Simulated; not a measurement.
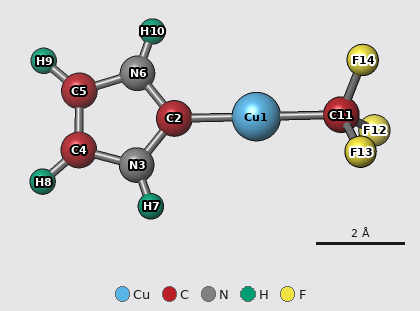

*The structure (ball-and-stick view, seen at a tilt; atoms are numbered from 1 in the order of the input). Sticks mark near contacts.*

Bond lengths as drawn: C–C 1.37 Å, C–Cu 1.89 to 1.95 Å, C–F 1.38 Å, C–H 1.09 Å, C–N 1.37 to 1.39 Å and H–N 1.02 Å.

## Single-point calculation, with input and output: C$_{4}$H$_{4}$CuF$_{3}$N$_{2}$

System: C$_{4}$H$_{4}$CuF$_{3}$N$_{2}$ (Cu(IH)(CF3)).
Method: RHF/x2c-TZVPPall.

The geometry comes from this level: PBE-D4/def2-SVP. Figures and captions count atoms from 1; the log counts them from 0 in places.

### What the program printed
```
Functional definition: HF
  name "HF"
  cite "Fock, Z. Phys. 61, 126 (1930) doi:10.1007/BF01340294"
  parent pbe
  exchange = exact_x
  correlation = 0
these checks for a lower state are left out or cut short: starts
2831 factors; their error is unknown
mean field evaluation 1: about -60257.1126 eV, gradient 7.7e1 eV
mean field evaluation 2: about -60254.8420 eV, gradient 1.2e2 eV
mean field evaluation 4: about -60265.9175 eV, gradient 5.4e0 eV
mean field evaluation 8: about -60265.9998 eV, gradient 2.6e-1 eV
mean field evaluation 16: about -60266.6538 eV, gradient 3.1e-4 eV
mean field -60266.65375474 eV, -2214.7586752815 hartree, gradient 1.2e-5 eV, S^2 0.000000; 0 other end points of the search recorded, 0 dependent functions left out
the calculation of the forces begins
reference -60266.65375474 eV, -2214.7586752815 hartree; 49, 49 occupied and 350, 350 virtual orbitals, 2831 factors
Total energy: -60266.65375474 eV, -2214.7586752815 hartree
Relativity: scalar
Atom 0 at     0.004222     0.006466    -1.474524 Å, force     0.001241     0.002377    -0.705831 eV/Å
Atom 1 at    -0.004599    -0.005045     0.412781 Å, force    -0.012103    -0.018043     3.482109 eV/Å
Atom 2 at     0.392960    -0.996031     1.266397 Å, force    -0.028654     0.081799    -0.982613 eV/Å
Atom 3 at     0.245640    -0.651711     2.600547 Å, force    -0.568285     1.397983     0.227002 eV/Å
Atom 4 at    -0.270347     0.619360     2.605185 Å, force     0.566560    -1.400626     0.217509 eV/Å
Atom 5 at    -0.408214     0.977242     1.273614 Å, force     0.034817    -0.072554    -0.984208 eV/Å
Atom 6 at     0.756962    -1.887225     0.928045 Å, force    -0.508491     1.245757     0.502957 eV/Å
Atom 7 at     0.511858    -1.318934     3.425109 Å, force    -0.258788     0.648882    -0.807047 eV/Å
Atom 8 at    -0.542421     1.278119     3.434627 Å, force     0.264452    -0.640376    -0.811983 eV/Å
Atom 9 at    -0.769326     1.872021     0.941662 Å, force     0.505072    -1.250398     0.494439 eV/Å
Atom 10 at     0.017093     0.022189    -3.429342 Å, force     0.010909     0.012298    -1.338017 eV/Å
Atom 11 at    -1.092942    -0.561725    -4.009513 Å, force     1.263231     0.665884     0.251751 eV/Å
Atom 12 at     1.090298    -0.643230    -3.992324 Å, force    -1.211979     0.753226     0.232658 eV/Å
Atom 13 at     0.068815     1.288535    -3.982275 Å, force    -0.057981    -1.426208     0.221274 eV/Å
Dipole moment:    -0.015226    -0.019070     2.629074 e Å
Checks for a lower state left out: starts
```

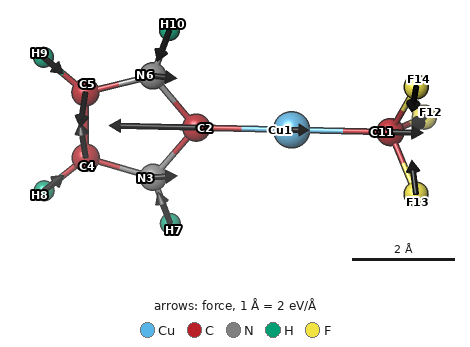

*Forces on the atoms as black arrows (ball-and-stick view, seen at a tilt; atoms are numbered from 1 in the order of the input).*

The largest act on C2 (3.48 eV/Å); C4, C5 (1.53 eV/Å); F12, F13 (1.45 eV/Å); F14 (1.44 eV/Å), among others. The geometry is not a stationary point of this energy.

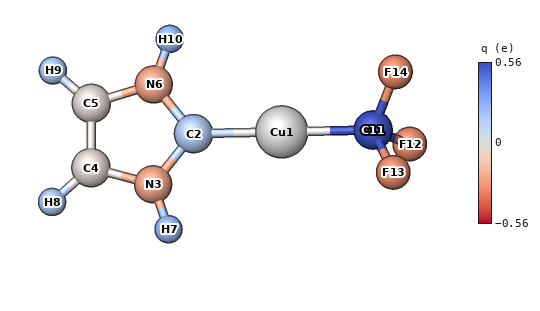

*Mulliken charges, as the colour of each atom (ball-and-stick view, seen at a tilt; atoms are numbered from 1 in the order of the input).*

By element: Cu 0.00, C −0.02 to +0.54, N −0.23, H +0.15 to +0.22 and F −0.31 e.

This output came from the following input.

### The input
```yaml
crystal:
  periodic: [false, false, false]
  atoms:
    - {symbol: Cu, position_ang: [0.004222, 0.006466, -1.474524]}
    - {symbol: C, position_ang: [-0.004599, -0.005045, 0.412781]}
    - {symbol: N, position_ang: [0.392960, -0.996031, 1.266397]}
    - {symbol: C, position_ang: [0.245640, -0.651711, 2.600547]}
    - {symbol: C, position_ang: [-0.270347, 0.619360, 2.605185]}
    - {symbol: N, position_ang: [-0.408214, 0.977242, 1.273614]}
    - {symbol: H, position_ang: [0.756962, -1.887225, 0.928045]}
    - {symbol: H, position_ang: [0.511858, -1.318934, 3.425109]}
    - {symbol: H, position_ang: [-0.542421, 1.278119, 3.434627]}
    - {symbol: H, position_ang: [-0.769326, 1.872021, 0.941662]}
    - {symbol: C, position_ang: [0.017093, 0.022189, -3.429342]}
    - {symbol: F, position_ang: [-1.092942, -0.561725, -4.009513]}
    - {symbol: F, position_ang: [1.090298, -0.643230, -3.992324]}
    - {symbol: F, position_ang: [0.068815, 1.288535, -3.982275]}
basis:
  gaussian: {orbitals: x2c-TZVPPall}
hamiltonian: {xc: {name: HF}}
scf: {omitted_lower_state_checks: [starts]}
output: {forces: true}
```

Command:
```bash
dft run in.yaml --threads 4 --pin off --events-out ev --progress --plain --max-ram 4787MiB
```

### Summary

- outcome: converged
- total energy: −60266.6538 eV
- SCF solution under orbital rotations: stable
- largest force (length of the vector): 3.482 eV/Å
- dipole moment: 12.63 D
- hardware: 4 threads of Arm Neoverse V1, 23 GiB of memory available, shared host
- wall time: 19 s (CPU time 70 s)
- peak memory: 1.2 GiB
